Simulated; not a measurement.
**TiBr2: geometry relaxation (part 1 of 2)**

System: TiBr2 (P-3m1, 3 atoms in the cell).
Method: DFT PBE+D3(BJ), scalar-relativistic, plane waves, PAW, spin-polarised.

The structure derives from an entry of the Crystallography Open Database. Figures and captions count atoms from 1; the log counts them from 0 in places.

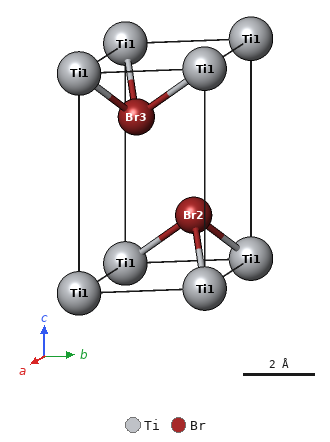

Figure 1. The input geometry (ball-and-stick view of the cell of the calculation, seen slightly off an axis; atoms are numbered from 1 in the order of the input). Near neighbours in the crystal (not all of them lie inside the picture): Ti has 6 Br at 2.65 Å; Br has 3 Ti at 2.65 Å.

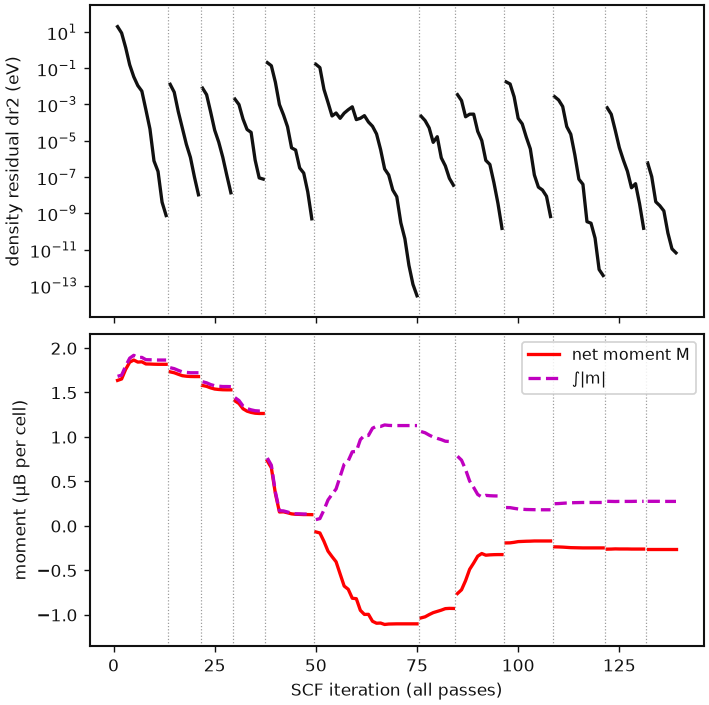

Figure 2. Convergence of the self-consistent field: density residual dr2 and magnetic moment against the SCF iteration. The dotted lines part the SCF passes of the relaxation: geometry steps, rejected trials and re-solves on a re-selected basis. The 12 passes take 8 to 26 iterations each, 139 in all. The net moment goes from 1.6 to −0.3 μB per cell, with excursions between −1.1 and 1.9 on the way.

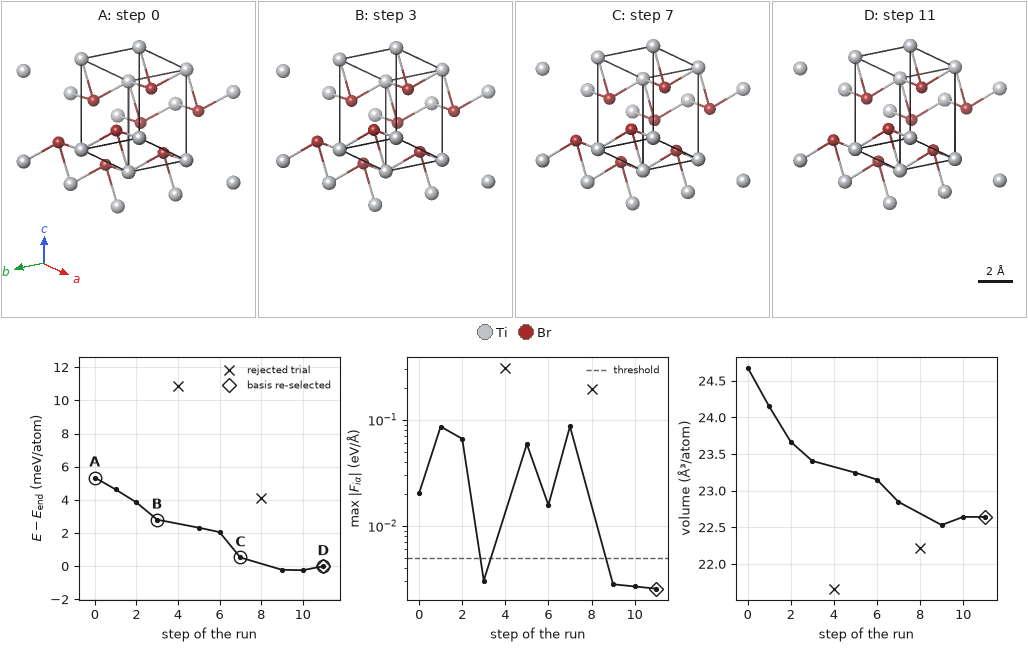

Figure 3. Frames of the relaxation (ball-and-stick view of the cell of the calculation, repeated 2 × 2 × 1, seen at an oblique angle) above the curves, on which the letters mark them (the first geometry is step 0 here and step 1 in the log).

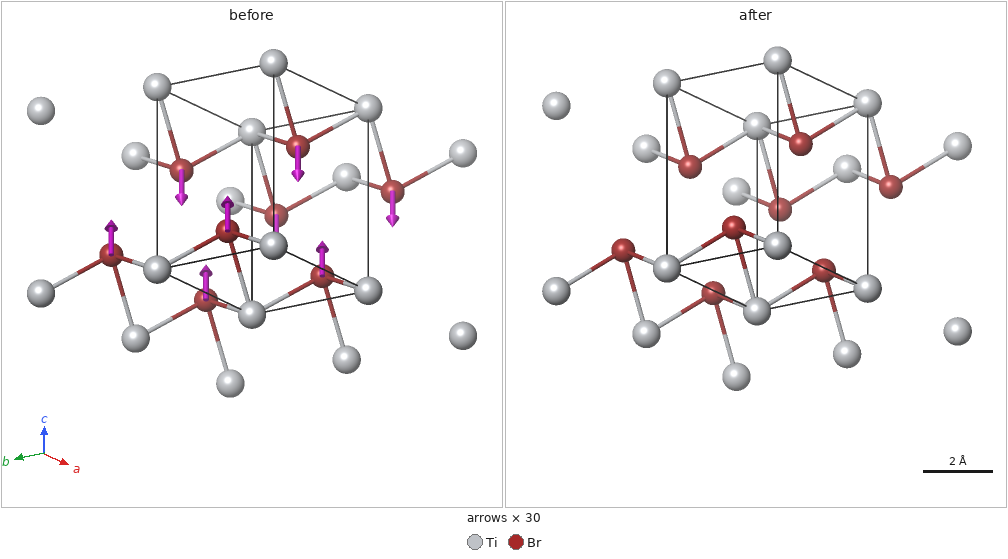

Figure 4. Before (left) and after (right) the relaxation, at one scale (ball-and-stick view of the cell of the calculation, repeated 2 × 2 × 1, seen at an oblique angle). The pink arrows give the displacements (without the part carried along by the change of the cell), magnified 30 times. The energy falls by 5.6 meV per atom in 10 geometry steps. The largest force component goes from 0.02 to 0.0026 eV/Å. The pressure goes from −0.26 to −0.03 GPa. The line search rejected the trial steps at points 4, 8 (counted from 0) and went back. The largest moves relative to the cell, 0.042 Å, are those of Br2 and Br3. Ti stays in place. The volume changes by −8.3 %, with a = b 3.629 → 3.451 Å (−4.9 %), c 6.492 → 6.587 Å (+1.5 %). Among the contacts that change: Ti1–Br2 2.650 → 2.612 Å. Among the angles that change: Br2–Ti1–Br2 86.4° → 82.7°, Ti1–Br3–Ti1 86.4° → 82.7°, Br2–Ti1–Br3 93.6° → 97.3°. The space group stays P-3m1 (No. 164). A last SCF at the same geometry on a re-selected plane-wave basis shifts the energy by +0.2 meV per atom. (Atoms are counted from 1 in the order of the input.)

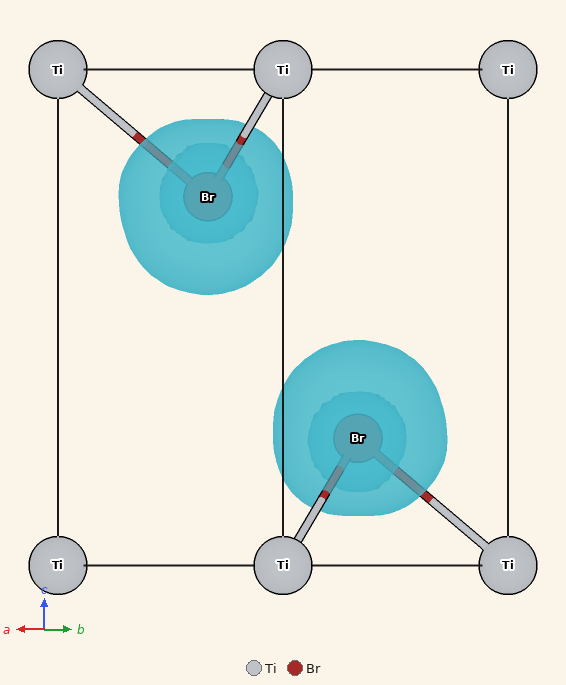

Figure 5. Isosurface of the ELF at 0.75 (cyan), seen along [110]. Only the valence region is drawn (cores and ρ < 0.01 e/Å³ removed). Sticks mark near contacts. The outline is the cell set on symmetry axes. Along the contacts the grid gives the following. Ti–Br (2.61 Å): the ELF is about 0.45 at the midpoint; a polar contact without a shared pair, in a metal. In a PAW calculation such maps are meaningful between the atoms, not at the nuclei.

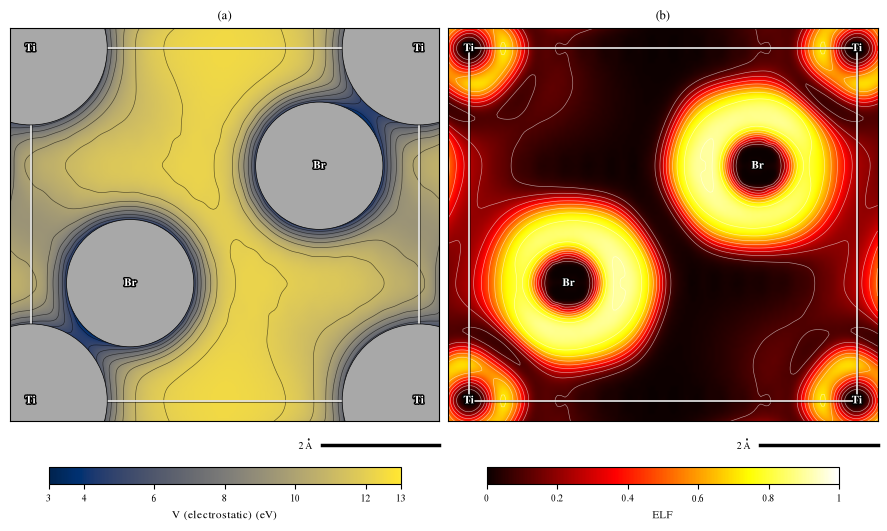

Figure 6. (a) electrostatic potential (local pseudopotential plus Hartree) felt by an electron; (b) electron localisation function on the (110) plane of the conventional cell. Grey discs, where drawn, cover atomic cores. Atoms in the plane: Ti and Br. Ti–Br (2.61 Å): the ELF is about 0.45 at the midpoint; no shared pair; the contact is polar. The strong features right at Ti lie inside the PAW spheres (semicore, d or f shells) and say nothing about bonding. Outside the cores the potential energy rises away from the atoms and is highest about 2.5 Å from the nearest atoms; outside the discs it spans about 9 eV, and its zero is arbitrary.

The input and output of the run follow.

The input:
```yaml
crystal:
  lattice:
    - [3.629, 0.0, 0.0]
    - [-1.8145, 3.1428061903, 0.0]
    - [0.0, 0.0, 6.492]
  atoms:
    - { symbol: Ti, position: [0.0, 0.0, 0.0], spin: 1.47 }
    - { symbol: Br, position: [0.3333333333, 0.6666666667, 0.25] }
    - { symbol: Br, position: [0.6666666667, 0.3333333333, 0.75] }
basis:
  ecutwfc: 420
kpoints:
  mp_grid: { grid: [15, 15, 8] }
hamiltonian:
  xc: pbe
  dispersion: d3bj
scf:
  occupations: { method: gaussian, width: 0.1 }
output:
  forces: true
  stress: true
  eigenvalues: true
  populations: true
  write_density: true
  write_potential: true
  elf: true
  volumetric_format: npy
magnetization:
  spin_polarized: true
relax:
  adjacent_minimum: "off"
  f_tol: 0.005
  max_steps: 80
  cell: { stress_tol: 0.05 }
```

Launched with:
```bash
dft run input.yaml --threads 4 --pin off --max-ram 10240MiB --backend cpu --events-out ev --progress --plain --runs-dir out
```

The program's output:
```
Engine: dft, x86_64-unknown-linux-gnu
Pseudopotentials: kind: paw
Pseudopotential: Ti, paw, valence charge 12, recommended cutoff 420 eV (normal), Ti.paw
Pseudopotential: Br, paw, valence charge 7, recommended cutoff 420 eV (normal), Br.paw
Functional definition: PBE
  parameter kappa = 0.804
  parameter beta = 0.06672455060314922
  exchange = pbe_x(kappa = kappa, mu = beta*pi^2/3)
  correlation = pbe_c(beta = beta)
Crystal: 3 atoms, lattice volume = 74.043 Å³
Basis set: ecut = 420 eV, 1449 PW (Γ), exchange–correlation on 50×50×90 points (8 copies of the dense FFT grid, shifted against one another)
Bands: 18, of which v1, the nominal top of the filled ones, is band 13 counted from 1 (12 counted from 0)
Symmetry: 12 space group operations
Space group: P-3m1 (ITA 164), of the structure as read, at distance tolerance 4.2e-5 Å
Magnetic group: BNS 164.85 (UNI 1315), of the structure as read, at distance tolerance 4.2e-5 Å
k-points: 192 of 1800
Non-local potential: Ti, projectors of the file, l = 0: 3, l = 1: 2, l = 2: 3, l = 3: 1
Non-local potential: Br, projectors of the file, l = 0: 2, l = 1: 2, l = 2: 2
PAW form: soft (Blöchl's): semilocal exchange-correlation on the pseudo side does not see the compensation charge
PAW one-centre angular grid: Ti, 590 points (default); XC on 64 Gauss nodes
PAW one-centre angular grid: Br, 110 points (default); XC on 64 Gauss nodes
Initial density: superposition of atomic densities (chi_scale 0.1, normalization cell, long waves kept (reshape's long-wave potential 0.16 eV rms))
Starting moments: Σ|m| = 1.47 μB on 1 of 3 sites
Initial wavefunctions: pseudopotential atomic-orbital guess
Functional: x = pbe(κ = 0.804, μ = 0.2195149727645171), c = pbe(β = 0.06672455060314922)
SCF iter   1: F=—  HF=-8071.962038 eV  |F-HF|=—  |Δ(HF+E_count)|=         —  Δρ=5.85e-2 (↑5.85e-2 ↓4.04e-2)  dr2=1.95e1  dr2_m=1.27e-1  M=1.635 μB ∫|m|=1.681 μB  β_m=0.30  ethr=3.10e-3  ⟨swp⟩=6.0  Hψ=36284  notcnv=0
Mixer restart at iter 1: flushing history
preconditioner: auto → Kerker (q_TF=auto, 2.292 Å⁻¹)  [metal: Δε(μ)=0.001 eV  Ē_g=7.895 eV  σ=0.100 eV  W_gap=0.00  n_scr=22 (ndim 8)  ℏωp=18.3 eV  f_vac=0.012  D(μ)=5.22/eV (n_scr^D=54)]
spin=Collinear: Kerker preconditioning applied to the charge; magnetization (m = ρ↑ − ρ↓) channel mixes plain (no charge-response kernel on spin).
SCF iter   2: F=—  HF=-8071.579029 eV  |F-HF|=—  |Δ(HF+E_count)|=   3.83e-1  Δρ=3.11e-2 (↑3.11e-2 ↓2.39e-2)  dr2=8.70e0  dr2_m=4.13e-2  M=1.651 μB ∫|m|=1.694 μB  β_m=0.49  ethr=3.10e-3  ⟨swp⟩=3.0  Hψ=17764  notcnv=0  defer=174
SCF iter   3: F=—  HF=-8070.414466 eV  |F-HF|=—  |Δ(HF+E_count)|=    1.16e0  Δρ=1.02e-2 (↑1.02e-2 ↓7.85e-3)  dr2=1.37e0  dr2_m=5.05e-3  M=1.759 μB ∫|m|=1.797 μB  β_m=0.67  ethr=3.10e-3  ⟨swp⟩=3.5  Hψ=16377  notcnv=0  defer=174
SCF iter   4: F=—  HF=-8070.148080 eV  |F-HF|=—  |Δ(HF+E_count)|=   2.66e-1  Δρ=5.12e-3 (↑5.12e-3 ↓5.05e-3)  dr2=1.53e-1  dr2_m=4.51e-4  M=1.840 μB ∫|m|=1.885 μB  β_m=0.84  ethr=3.10e-3  ⟨swp⟩=2.3  Hψ=12930  notcnv=0  defer=191
SCF iter   5: F=—  HF=-8070.156033 eV  |F-HF|=—  |Δ(HF+E_count)|=         —  Δρ=3.46e-3 (↑3.46e-3 ↓1.42e-3)  dr2=3.37e-2  dr2_m=1.69e-3  M=1.864 μB ∫|m|=1.917 μB  β_m=0.84  ethr=5.89e-4  ⟨swp⟩=2.3  Hψ=12111  notcnv=0  defer=192
Mixer restart at iter 5: flushing history
SCF iter   6: F=—  HF=-8070.162883 eV  |F-HF|=—  |Δ(HF+E_count)|=   6.85e-3  Δρ=1.37e-3 (↑1.37e-3 ↓9.65e-4)  dr2=1.10e-2  dr2_m=3.70e-4  M=1.841 μB ∫|m|=1.891 μB  β_m=0.84  ethr=1.30e-4  ⟨swp⟩=2.6  Hψ=13232  notcnv=0  defer=192
SCF iter   7: F=—  HF=-8070.163441 eV  |F-HF|=—  |Δ(HF+E_count)|=   5.58e-4  Δρ=5.89e-4 (↑5.89e-4 ↓5.45e-4)  dr2=5.45e-3  dr2_m=6.14e-6  M=1.844 μB ∫|m|=1.894 μB  β_m=0.92  ethr=4.22e-5  ⟨swp⟩=2.5  Hψ=10949  notcnv=0  defer=192
SCF iter   8: F=—  HF=-8070.164428 eV  |F-HF|=—  |Δ(HF+E_count)|=   9.87e-4  Δρ=7.89e-4 (↑7.89e-4 ↓2.64e-4)  dr2=5.11e-4  dr2_m=1.47e-4  M=1.820 μB ∫|m|=1.868 μB  β_m=0.96  ethr=2.10e-5  ⟨swp⟩=2.0  Hψ=9771  notcnv=0  defer=192
SCF iter   9: F=—  HF=-8070.164393 eV  |F-HF|=—  |Δ(HF+E_count)|=   3.52e-5  Δρ=1.22e-4 (↑1.22e-4 ↓6.99e-5)  dr2=4.49e-5  dr2_m=1.14e-6  M=1.819 μB ∫|m|=1.867 μB  β_m=0.98  ethr=1.97e-6  ⟨swp⟩=2.1  Hψ=11528  notcnv=0  defer=192
SCF iter  10: F=—  HF=-8070.164422 eV  |F-HF|=—  |Δ(HF+E_count)|=   2.93e-5  Δρ=3.87e-5 (↑3.87e-5 ↓2.66e-5)  dr2=7.76e-7  dr2_m=6.14e-7  M=1.817 μB ∫|m|=1.865 μB  β_m=0.99  ethr=1.73e-7  ⟨swp⟩=2.0  Hψ=9659  notcnv=0  defer=192
SCF iter  11: F=—  HF=-8070.164423 eV  |F-HF|=—  |Δ(HF+E_count)|=   9.04e-7  Δρ=1.73e-5 (↑1.73e-5 ↓5.83e-6)  dr2=2.03e-7  dr2_m=7.94e-8  M=1.816 μB ∫|m|=1.864 μB  β_m=0.99  ethr=2.98e-9  ⟨swp⟩=2.4  Hψ=12022  notcnv=0  defer=192
SCF iter  12: F=—  HF=-8070.164423 eV  |F-HF|=—  |Δ(HF+E_count)|=   9.80e-9  Δρ=2.10e-6 (↑2.10e-6 ↓9.49e-7)  dr2=4.09e-9  dr2_m=1.09e-9  M=1.816 μB ∫|m|=1.864 μB  β_m=1.00  ethr=7.79e-10  ⟨swp⟩=2.1  Hψ=11592  notcnv=0  defer=192
SCF iter  13: F=-8070.164423 eV  HF=-8070.164423 eV  |F-HF|=4.28e-10  |Δ(HF+E_count)|=   2.12e-9  Δρ=8.07e-7 (↑8.07e-7 ↓2.49e-7)  dr2=7.57e-10  dr2_m=8.43e-11  M=1.816 μB ∫|m|=1.864 μB  ethr=1.57e-11  ⟨swp⟩=9.8  Hψ=46301  notcnv=0
SCF 1 converged in 13 iterations: F = -8070.164423 eV  dr2 = 7.57e-10
  greatest PAW one-centre occupation: 0.999 electrons in one spin orbital (limit 2), on the Ti atom at site 0 (counted from 0), in its partial waves of l = 0
relax step   1: F+E_penalty+E_count = -8070.16442288 eV  Δ(F+E_penalty+E_count) = +0.000e0 eV  max|allowed force component| = 2.036e-2 eV/Å  Δτ_max = 0.0000 Å  P = -0.260 GPa  Ω = 74.043 Å³  (13 SCF iters, dr2 threshold 1.00e-7 eV, accepted)
Crystal: 3 atoms, lattice volume = 72.449 Å³
Basis set: ecut = 420 eV, 1389 PW (Γ), exchange–correlation on 50×50×90 points (8 copies of the dense FFT grid, shifted against one another)
Initial density: handed on by an earlier stage of this run
Starting moments: Σ|m| = 1.47 μB on 1 of 3 sites; this step starts from the density that it was given
Initial wavefunctions: those handed on with the density
iter 1 solved again at ethr=4.91e-5 eV; its pass at ethr=3.10e-3 eV (dr2=1.28e-2 eV) is discarded
```

The PBE+D3(BJ) cell relaxation behind this (3 atoms in its input) took 9.5 min of wall time on 4 threads (processor not recorded). The program was a development build.
